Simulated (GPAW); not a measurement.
# A resonance of the Mg K edge of MgNi3C (Pm-3m) against bond length

The cell was scaled uniformly, with the atoms at fixed fractional places, and the Mg K spectrum of atom 4 (12 Ni at 2.69 Å (cuboctahedral, site symmetry m-3m) at V × 1) was computed each time (GPAW, LDA, excited-electron core hole (neutral cell), 10-atom cell with 5.4 Å between holes, 7×7×7 k points, dipole transitions, Gaussian full width 0.9 eV up to 4 eV, rising linearly to 3.5 eV at 25 eV). One of the maxima over 12 eV that can be followed through the series is drawn at random; its energy counts from each run's own zero, the lowest empty level, and is refined by a parabola through three grid points.

| volume | nearest distance R (Å) | maximum (eV) |
| --- | --- | --- |
| V × 0.97 | 2.666 | 16.12 |
| V × 1 | 2.693 | ? |
| V × 1.06 | 2.746 | 14.99 |
| V × 1.09 | 2.772 | 14.65 |

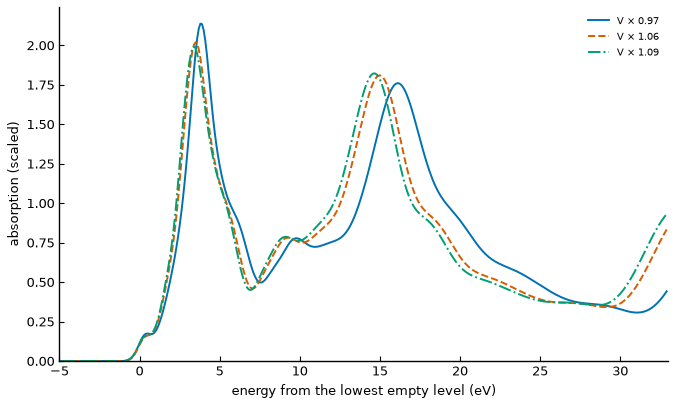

The spectra of the runs whose value is given.

Q: A scattering resonance should follow E = a + b/R². Fit this to the given rows and predict the maximum at V × 1.

With x = 1/R²: 0.14070, 0.13262 and 0.13014 Å⁻², mean 0.13449; the mean of E is 15.253 eV. Σ(x − x̄)(E − Ē) = 0.008499 and Σ(x − x̄)² = 6.098e-05, so b = 139.4 eV Å² and a = 15.253 − 139.4 × 0.13449 = -3.49 eV. The line passes the given rows within 0.00 eV. At R = 2.693 Å, x = 0.13789 and E = 15.73 eV. The run gives 15.73 eV: the interpolation misses by -0.00 eV, against a total move of 1.47 eV over the series. The offset a shouldn't be read as the rule's energy origin: the zero itself moves with volume. Over so small a range of R any smooth trend fits this form. The hole lies in one spin channel, while the script sums the empty states of both and takes the lower zero; where the two channels are split, this blurs and shifts the curve. The starting moments shrank to 0.00 μB or less, so this is hardly a magnetic state.

Wall times in the study that this comes from, which may hold more runs than are used here (GPAW, LDA, spin-polarised, MgNi3C, cutoff 430 eV), all on 2 MPI ranks of Arm Neoverse V1, shared host:

| run | atoms | k-mesh | spectrum's k-mesh | empty bands | core hole | wall time |
| --- | --- | --- | --- | --- | --- | --- |
| SCF | 5 | 7×7×7 | – | – | – | 24 s |
| core-level spectrum | 10 | 6×6×6 | 7×7×7 | 99 | XCH | 6 min |
| core-level spectrum | 10 | 6×6×6 | 7×7×7 | 97 | XCH | 6 min |
| core-level spectrum | 10 | 6×6×6 | 7×7×7 | 103 | XCH | 6.7 min |
| core-level spectrum | 10 | 6×6×6 | 7×7×7 | 105 | XCH | 7 min |

[Hosts, paths, dates, database ids (printed as entryN), source tags and the programs' standing remarks are cut or masked in the printed files.]

[Lists of maxima count a maximum above −3 eV only where it reaches 4 % of the highest in the window and stands out from its surroundings by 2 % of it (1.5 % where it reaches 55 %); shoulders and weaker maxima are passed over, and of the rest the first, up to two pre-edge ones and the few strongest are named.]
